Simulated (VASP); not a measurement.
**Which native defect does Sb2Pt (Geversite) form most easily?**

Aim: formation energies of the vacancies and antisites of Sb2Pt (Geversite), in the two limits of its composition. The start is a cell from a database of measured crystal structures.

Method: PBEsol; plane waves and PAW (Pt, Sb), in the first sound run; inputs show where later runs differ, in VASP 6.6.1.

## (1) The host crystal

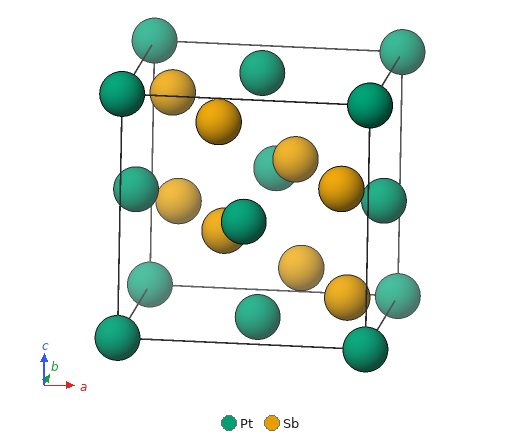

The starting structure, seen slightly off an axis (platinum teal, antimony orange). Some periodic images of atoms are drawn too.

Structure file:

```cif
data_structure
_symmetry_space_group_name_H-M 'P 1'
_symmetry_Int_Tables_number 1
_cell_length_a 6.4423
_cell_length_b 6.4423
_cell_length_c 6.4423
_cell_angle_alpha 90.000
_cell_angle_beta 90.000
_cell_angle_gamma 90.000
_cell_volume 267.38
loop_
_atom_site_label
_atom_site_type_symbol
_atom_site_fract_x
_atom_site_fract_y
_atom_site_fract_z
_atom_site_occupancy
Pt1 Pt 0.00000 0.50000 0.50000 1
Pt2 Pt 0.50000 0.50000 0.00000 1
Pt3 Pt 0.50000 0.00000 0.50000 1
Pt4 Pt 0.00000 0.00000 0.00000 1
Sb5 Sb 0.37530 0.12470 0.87530 1
Sb6 Sb 0.12470 0.87530 0.37530 1
Sb7 Sb 0.87530 0.37530 0.12470 1
Sb8 Sb 0.62470 0.62470 0.62470 1
Sb9 Sb 0.62470 0.87530 0.12470 1
Sb10 Sb 0.87530 0.12470 0.62470 1
Sb11 Sb 0.12470 0.62470 0.87530 1
Sb12 Sb 0.37530 0.37530 0.37530 1
```

## (2) The host at zero pressure

The later steps need the crystal at this functional's own lattice; a raised cutoff keeps the stress reliable while the cell changes.

The input, INCAR:

```
SYSTEM = Sb2Pt
PREC = Normal
ENCUT = 350
EDIFF = 1E-05
NELM = 120
ISMEAR = 0
SIGMA = 0.05
LREAL = Auto
ALGO = Fast
GGA = PS
NBANDS = 52
LASPH = .TRUE.
LORBIT = 11
LWAVE = .FALSE.
LCHARG = .FALSE.
KPAR = 2
NCORE = 4
IBRION = 2
NSW = 40
ISIF = 3
EDIFFG = -0.03
POTIM = 0.4
```

The input, POSCAR:

```
Sb2Pt
1.0
    6.4423000000      0.0000000000      0.0000000000
    0.0000000000      6.4423000000      0.0000000000
    0.0000000000      0.0000000000      6.4423000000
Pt Sb
4 8
Direct
    0.0000000000      0.5000000000      0.5000000000
    0.5000000000      0.5000000000      0.0000000000
    0.5000000000      0.0000000000      0.5000000000
    0.0000000000      0.0000000000      0.0000000000
    0.3753000000      0.1247000000      0.8753000000
    0.1247000000      0.8753000000      0.3753000000
    0.8753000000      0.3753000000      0.1247000000
    0.6247000000      0.6247000000      0.6247000000
    0.6247000000      0.8753000000      0.1247000000
    0.8753000000      0.1247000000      0.6247000000
    0.1247000000      0.6247000000      0.8753000000
    0.3753000000      0.3753000000      0.3753000000
```

The input, KPOINTS:

```
Automatic mesh
0
Gamma
3 3 3
0 0 0
```

The projector-augmented-wave data sets are Pt and Sb (PBE family, release 64).

Started as:

```
> mpirun -np 8 vasp_std
```

Log:

```text
[banner, memory and clock lines left out]
running    8 mpi-ranks, on    1 nodes
 distrk:  each k-point on    4 cores,    2 groups
 distr:  one band on    4 cores,    1 groups

 POSCAR found type information on POSCAR PtSb
 POSCAR found :  2 types and      12 ions
|                                                                             |
|               ----> ADVICE to this user running VASP <----                  |
|                                                                             |
|     You enforced a specific xc type in the INCAR file but a different       |
|     [... a line on the potential file left out ...]
|     I HOPE YOU KNOW WHAT YOU ARE DOING!                                     |
|                                                                             |

 LDA part: xc-table for (Slater+PW92), standard interpolation
 POSCAR, INCAR and KPOINTS ok, starting setup
 FFT: planning ... GRIDC
 FFT: planning ... GRID_SOFT
 FFT: planning ... GRID
 WAVECAR not read
 entering main loop
       N       E                     dE             d eps       ncg     rms          rms(c)
DAV:   1     0.381168984956E+03    0.38117E+03   -0.24474E+04   416   0.949E+02
DAV:   2    -0.471604345505E+02   -0.42833E+03   -0.40897E+03   500   0.209E+02
DAV:   3    -0.721597157064E+02   -0.24999E+02   -0.24281E+02   480   0.548E+01
DAV:   4    -0.726842788477E+02   -0.52456E+00   -0.51878E+00   496   0.816E+00
DAV:   5    -0.726969269906E+02   -0.12648E-01   -0.12585E-01   480   0.131E+00    0.182E+01
RMM:   6    -0.708199034375E+02    0.18770E+01   -0.11044E+01   416   0.119E+01    0.751E+00
RMM:   7    -0.703112112708E+02    0.50869E+00   -0.12041E+00   416   0.412E+00    0.451E+00
RMM:   8    -0.701912307884E+02    0.11998E+00   -0.26084E-01   416   0.188E+00    0.753E-01
RMM:   9    -0.701897316403E+02    0.14991E-02   -0.50197E-02   417   0.863E-01    0.386E-01
RMM:  10    -0.701906454838E+02   -0.91384E-03   -0.11380E-02   417   0.458E-01    0.182E-01
RMM:  11    -0.701902026786E+02    0.44281E-03   -0.62349E-03   416   0.285E-01    0.808E-02
RMM:  12    -0.701901435626E+02    0.59116E-04   -0.13779E-03   417   0.148E-01    0.406E-02
RMM:  13    -0.701901388575E+02    0.47051E-05   -0.33526E-04   430   0.639E-02    0.607E-03
RMM:  14    -0.701901459504E+02   -0.70929E-05   -0.82915E-05   366   0.278E-02
   1 F= -.70190146E+02 E0= -.70184651E+02  d E =-.701901E+02
 curvature:   0.00 expect dE= 0.000E+00 dE for cont linesearch  0.000E+00
 trial: gam= 0.00000 g(F)=  0.377E-02 g(S)=  0.282E-01 ort = 0.000E+00 (trialstep = 0.100E+01)
 search vector abs. value=  0.319E-01
 bond charge predicted
       N       E                     dE             d eps       ncg     rms          rms(c)
DAV:   1    -0.703706537446E+02   -0.18051E+00   -0.26601E+00   456   0.837E+00    0.273E+00
RMM:   2    -0.702206510932E+02    0.15000E+00   -0.82006E-01   416   0.334E+00    0.116E+00
RMM:   3    -0.701964197042E+02    0.24231E-01   -0.68562E-02   416   0.102E+00    0.395E-01
RMM:   4    -0.701923183637E+02    0.41013E-02   -0.14862E-02   417   0.358E-01    0.127E-01
RMM:   5    -0.701924715110E+02   -0.15315E-03   -0.17481E-03   416   0.137E-01    0.117E-01
RMM:   6    -0.701925000127E+02   -0.28502E-04   -0.28937E-04   416   0.652E-02    0.521E-02
RMM:   7    -0.701925023787E+02   -0.23660E-05   -0.11248E-04   405   0.330E-02    0.132E-02
RMM:   8    -0.701925050258E+02   -0.26470E-05   -0.21021E-05   266   0.163E-02
   2 F= -.70192505E+02 E0= -.70187212E+02  d E =-.235908E-02
[...]
3 F= -.70199016E+02 E0= -.70193600E+02  d E =-.886974E-02
 curvature:  -0.28 expect dE=-0.702E-03 dE for cont linesearch -0.196E-05
 trial: gam= 0.06305 g(F)=  0.227E-02 g(S)=  0.214E-03 ort = 0.471E-03 (trialstep = 0.906E+00)
 search vector abs. value=  0.267E-02
 bond charge predicted
       N       E                     dE             d eps       ncg     rms          rms(c)
DAV:   1    -0.702004750758E+02   -0.14593E-02   -0.26149E-02   440   0.597E-01    0.762E-02
RMM:   2    -0.702005177983E+02   -0.42722E-04   -0.15064E-03   416   0.140E-01    0.473E-02
RMM:   3    -0.702005146089E+02    0.31893E-05   -0.15803E-04   416   0.501E-02    0.251E-02
RMM:   4    -0.702005145892E+02    0.19698E-07   -0.29887E-05   290   0.190E-02
   4 F= -.70200515E+02 E0= -.70195132E+02  d E =-.149890E-02
 trial-energy change:   -0.001499  1 .order   -0.001487   -0.002276   -0.000698
 step:   1.3059(harm=  1.3059)  dis= 0.00270  next Energy=   -70.200657 (dE=-0.164E-02)
 reached required accuracy - stopping structural energy minimisation
```

Run time: 9.6 s. Hardware: 8 MPI ranks of AMD EPYC 9R45, shared host; peak memory 0.97 GiB; 70 s of CPU time.

Lines that name or quote the potential files are left out of all logs, and their timing lines are given in words.

OUTCAR, selected parts (step 2):

```text
ion  position               nearest neighbor table
   1  0.000  0.500  0.500-   6 2.67   7 2.67   8 2.67  10 2.67  11 2.67  12 2.67
   2  0.500  0.500  0.000-   5 2.67   7 2.67   8 2.67   9 2.67  11 2.67  12 2.67
   3  0.500  0.000  0.500-   5 2.67   6 2.67   8 2.67   9 2.67  10 2.67  12 2.67
   4  0.000  0.000  0.000-   5 2.67   6 2.67   7 2.67   9 2.67  10 2.67  11 2.67
   5  0.375  0.125  0.875-   2 2.67   3 2.67   4 2.67   9 2.78  10 3.60  11 3.60  12 3.60  12 3.60
                            11 3.60  10 3.60
   6  0.125  0.875  0.375-   1 2.67   3 2.67   4 2.67  10 2.78   9 3.60  11 3.60  12 3.60  11 3.60
                            12 3.60   9 3.60
   7  0.875  0.375  0.125-   1 2.67   2 2.67   4 2.67  11 2.78  10 3.60   9 3.60  12 3.60  10 3.60
                             9 3.60  12 3.60
   8  0.625  0.625  0.625-   1 2.67   2 2.67   3 2.67  12 2.78  10 3.60  11 3.60   9 3.60   9 3.60
                            10 3.60  11 3.60
   9  0.625  0.875  0.125-   2 2.67   3 2.67   4 2.67   5 2.78   6 3.60   7 3.60   8 3.60   8 3.60
                             7 3.60   6 3.60
  10  0.875  0.125  0.625-   1 2.67   3 2.67   4 2.67   6 2.78   5 3.60   7 3.60   8 3.60   7 3.60
                             8 3.60   5 3.60
  11  0.125  0.625  0.875-   1 2.67   2 2.67   4 2.67   7 2.78   6 3.60   5 3.60   8 3.60   6 3.60
                             5 3.60   8 3.60
  12  0.375  0.375  0.375-   1 2.67   2 2.67   3 2.67   8 2.78   6 3.60   7 3.60   5 3.60   5 3.60
                             6 3.60   7 3.60

  LATTYP: Found a simple cubic cell.
 ALAT       =     6.4423000000

 Subroutine GETGRP returns: Found 24 space group operations
 (whereof  6 operations were pure point group operations)

The static configuration has the point symmetry S_6 .
 The point group associated with its full space group is T_h .

 Found      4 irreducible k-points:

   k-points           NKPTS =      4   k-points in BZ     NKDIM =      4   number of bands    NBANDS=     52

   dimension x,y,z NGX =    30 NGY =   30 NGZ =   30
   dimension x,y,z NGXF=    60 NGYF=   60 NGZF=   60

   ENCUT  =  350.0 eV  25.72 Ry    5.07 a.u.   9.83  9.83  9.83*2*pi/ulx,y,z

   NELECT =      80.0000    total number of electrons

 k-points in reciprocal lattice and weights: Automatic mesh
   0.00000000  0.00000000  0.00000000       0.037
   0.33333333  0.00000000  0.00000000       0.222
   0.33333333  0.33333333  0.00000000       0.444
   0.33333333  0.33333333  0.33333333       0.296

 average (electrostatic) potential at core
       1 -65.3364       2 -65.3364       3 -65.3364       4 -65.3364       5 -83.4656
       6 -83.4656       7 -83.4656       8 -83.4656       9 -83.4656      10 -83.4656
      11 -83.4656      12 -83.4656

 E-fermi :   9.1056

 k-point     1 :       0.0000    0.0000    0.0000
  band No.  band energies     occupation
    ...
     39       8.5302      2.00000
     40       8.5302      2.00000
     41       9.0585      1.81771
     42       9.0585      1.81771
     43       9.0585      1.81771
     44       9.9442      0.00000
     45      12.3081      0.00000
     46      12.3081      0.00000
     47      12.3081      0.00000
     48      13.4513      0.00000
    ...

 k-point     2 :       0.3333    0.0000    0.0000
  band No.  band energies     occupation
    ...
     36       7.1934      2.00000
     37       7.8359      2.00000
     38       7.9319      2.00000
     39       8.3199      2.00000
     40       8.7978      2.00000
     41       9.4771      0.00000
     42       9.5070      0.00000
     43       9.7263      0.00000
     44      10.5606      0.00000
     45      11.4695      0.00000
    ...

 k-point     3 :       0.3333    0.3333    0.0000
  band No.  band energies     occupation
    ...
     36       7.7414      2.00000
     37       7.7824      2.00000
     38       8.0233      2.00000
     39       8.3227      2.00000
     40       9.0792      1.54557
     41       9.8798      0.00000
     42       9.9352      0.00000
     43      10.4042      0.00000
     44      10.7369      0.00000
     45      10.9850      0.00000
    ...

  Total       -0.1020236     -0.1020236     -0.1020236     -0.0000000     -0.0000000     -0.0000000
  in kB       -0.6062768     -0.6062768     -0.6062768     -0.0000000     -0.0000000     -0.0000000
  external PRESSURE =      -0.6062768 kB  Pullay stress =       0.0000000 kB

  energy-cutoff  :      350.00
  volume of cell :      269.61
      direct lattice vectors                 reciprocal lattice vectors
     6.460212153  0.000000000  0.000000000     0.154793678 -0.000000000  0.000000000
     0.000000000  6.460212153  0.000000000    -0.000000000  0.154793678  0.000000000
    -0.000000000 -0.000000000  6.460212153    -0.000000000 -0.000000000  0.154793678

 POSITION                                       TOTAL-FORCE (eV/Angst)
 -----------------------------------------------------------------------------------
     -0.00000      3.23011      3.23011         0.000000      0.000000     -0.000000
      3.23011      3.23011      0.00000         0.000000      0.000000     -0.000000
      3.23011      0.00000      3.23011         0.000000      0.000000     -0.000000
      0.00000      0.00000      0.00000         0.000000      0.000000     -0.000000
      2.42134      0.80877      5.65144        -0.014722      0.014722     -0.014722
      0.80877      5.65144      2.42134         0.014722     -0.014722     -0.014722
      5.65144      2.42134      0.80877        -0.014722     -0.014722      0.014722
      4.03887      4.03887      4.03887         0.014722      0.014722      0.014722
      4.03887      5.65144      0.80877         0.014722     -0.014722      0.014722
      5.65144      0.80877      4.03887        -0.014722      0.014722      0.014722
      0.80877      4.03887      5.65144         0.014722      0.014722     -0.014722
      2.42134      2.42134      2.42134        -0.014722     -0.014722     -0.014722
 -----------------------------------------------------------------------------------
    total drift:                                0.000000      0.000000      0.000000

  FREE ENERGIE OF THE ION-ELECTRON SYSTEM (eV)
  ---------------------------------------------------
  free  energy   TOTEN  =       -70.2005145892 eV

  energy  without entropy=      -70.1897490586  energy(sigma->0) =      -70.19513182

 reached required accuracy - stopping structural energy minimisation

 total charge
# of ion       s       p       d       tot
------------------------------------------
    1        0.685   0.690   8.078   9.453
    2        0.685   0.690   8.078   9.453
    3        0.685   0.690   8.078   9.453
    4        0.685   0.690   8.078   9.453
    5        1.146   1.217   0.062   2.425
    6        1.146   1.217   0.062   2.425
    7        1.146   1.217   0.062   2.425
    8        1.146   1.217   0.062   2.425
    9        1.146   1.217   0.062   2.425
   10        1.146   1.217   0.062   2.425
   11        1.146   1.217   0.062   2.425
   12        1.146   1.217   0.062   2.425
--------------------------------------------------
tot         11.906  12.499  32.811  57.216

[... 1 further part left out ...]
```

CONTCAR:

```
Sb2Pt
   1.00000000000000
     6.4602121530385332    0.0000000000000000    0.0000000000000000
     0.0000000000000000    6.4602121530385332    0.0000000000000000
    -0.0000000000000000   -0.0000000000000000    6.4602121530385332
  Pt              Sb
     4     8
Direct
     0.0000000000000000    0.5000000000000000    0.5000000000000000
     0.5000000000000000    0.5000000000000000    0.0000000000000000
     0.5000000000000000    0.0000000000000000    0.5000000000000000
     0.0000000000000000    0.0000000000000000    0.0000000000000000
     0.3748077904327654    0.1251922095672346    0.8748077904327654
     0.1251922095672346    0.8748077904327654    0.3748077904327654
     0.8748077904327654    0.3748077904327654    0.1251922095672346
     0.6251922095672346    0.6251922095672346    0.6251922095672346
     0.6251922095672346    0.8748077904327654    0.1251922095672346
     0.8748077904327654    0.1251922095672346    0.6251922095672346
     0.1251922095672346    0.6251922095672346    0.8748077904327654
     0.3748077904327654    0.3748077904327654    0.3748077904327654
```

The k-mesh is coarse for a metal. The PAW data sets were made with PBE, which is usual practice but a small mismatch for other functionals. The run keeps the 24 symmetry operations of its start, so it cannot find a distortion of lower symmetry.

The steps of the relaxation:

```csv
step,energy less that of the first step (eV),largest force (eV/Å),pressure (GPa),volume (Å³)
1,0.0000,0.1105,1.02,267.38
2,-0.0024,0.0659,-0.94,271.81
3,-0.0089,0.0857,-0.09,269.71
4,-0.0104,0.0255,-0.06,269.61
```

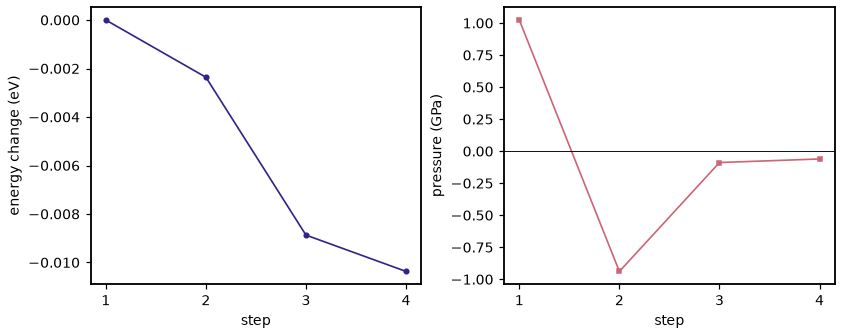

Energy and pressure along the relaxation.

```csv
"conventional cell, symmetrised",before,after,change
a (Å),6.442,6.460,+0.3 %
b (Å),6.442,6.460,+0.3 %
c (Å),6.442,6.460,+0.3 %
volume (Å³/atom),22.28,22.47,+0.8 %
```

The relaxed structure:

```
Pt Sb
1.0
     6.46021    0.00000    0.00000
     0.00000    6.46021    0.00000
     0.00000    0.00000    6.46021
Pt Sb
4 8
Direct
  0.00000 0.50000 0.50000
  0.50000 0.50000 0.00000
  0.50000 0.00000 0.50000
  0.00000 0.00000 0.00000
  0.37481 0.12519 0.87481
  0.12519 0.87481 0.37481
  0.87481 0.37481 0.12519
  0.62519 0.62519 0.62519
  0.62519 0.87481 0.12519
  0.87481 0.12519 0.62519
  0.12519 0.62519 0.87481
  0.37481 0.37481 0.37481
```

Numbers from this step:

| Item | Value |
| --- | --- |
| electronic cycles | 34 |
| electrons | 80 |
| free energy (TOTEN) | -70.2005 eV |
| energy at zero smearing | -70.1951 eV |
| Fermi energy | 9.106 eV |
| metallic | yes |

The run ended after 4 ionic steps, 0.010 eV below its first step, once forces and stress met EDIFFG = -0.03.

[end of part 1 of 6]

[Lines on the potential files, build, host, timing and source positions are cut from VASP's logs without a mark.]

[Logs are printed without paths, hosts, clocks, repeated set-up lines and the standing remarks that a program may print on its own settings, such as how far it seeks lower states.]

[Hosts, paths, dates, database ids (printed as entryN), source tags and the programs' standing remarks are cut or masked in the printed files.]

[Runs that stopped without an error message from VASP are left out.]

[In band tables of VASP the shares of atoms and orbitals are scaled to a sum of 1 inside the atoms' spheres.]
